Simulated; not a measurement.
# Charge states of Li_i in Li₃VO₄

A Li interstitial, placed in a void with 7 neighbours (Li_i) in Li₃VO₄ (Pmn2₁), in a supercell of 64 atoms. The total energies were computed with r²SCAN, at geometries from PBEsol. Formation energies are given with chemical potentials of the pure elements. For Li this is the Li-rich limit, where the defect costs the least; other conditions shift all charge states alike. The solid line is the lowest formation energy, dotted lines continue each charge state, and the slope is the charge.

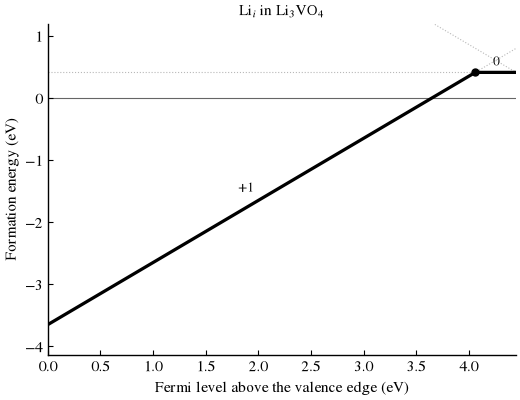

As the Fermi level rises through the gap, the lowest state goes +1 → 0. The transition level is ε(+1/0) = 4.06 eV above the valence edge. ε(0/−1) lies less than 0.2 eV outside the gap, too little to rule it out inside. The formation energy is negative below about 3.6 eV; the crystal would take up the defect until the Fermi level leaves that range.

Charge states from +1 to −1 were run. Only this site was run; in some charge states another one may be lower. The corrections for finite cell size reach 0.34 eV. The gap is 4.45 eV in r²SCAN, as a rule still less than the measured one. The host's structure is taken as given; whether Li₃VO₄ has it at room conditions isn't tested.

Wall times in the study that this comes from, which may hold more runs than are used here, all on 4 threads of Arm Neoverse V1, shared host:

| run | level | formula | atoms | charge | k-mesh | cutoff | wall time |
| --- | --- | --- | --- | --- | --- | --- | --- |
| SCF | r2SCAN | Li25V8O32 | 65 | -1 | 1×1×1 | 500 eV | 92 s |
| SCF | r2SCAN, spin-polarised | Li25V8O32 | 65 | 0 | 1×1×1 | 500 eV | 7.6 min |
| SCF | r2SCAN | Li25V8O32 | 65 | +1 | 1×1×1 | 500 eV | 23 s |
| SCF | r2SCAN, spin-polarised | Li25V8O32 | 65 | -1 | 1×1×1 | 500 eV | 8.7 min |
| SCF | r2SCAN | Li3VO4 | 64 | 0 | 1×1×1 | 500 eV | 33 s |
| SCF and bands | r2SCAN | Li3VO4 | 16 | 0 | 5×5×6 | 500 eV | 1.8 min |
| place-levels (post-processing) | r2SCAN | Li25V8O32 | 65 | 0 | – | – | 0.25 s |

Each time is that of one step. Some steps read the files of earlier runs, which need not all be listed here.
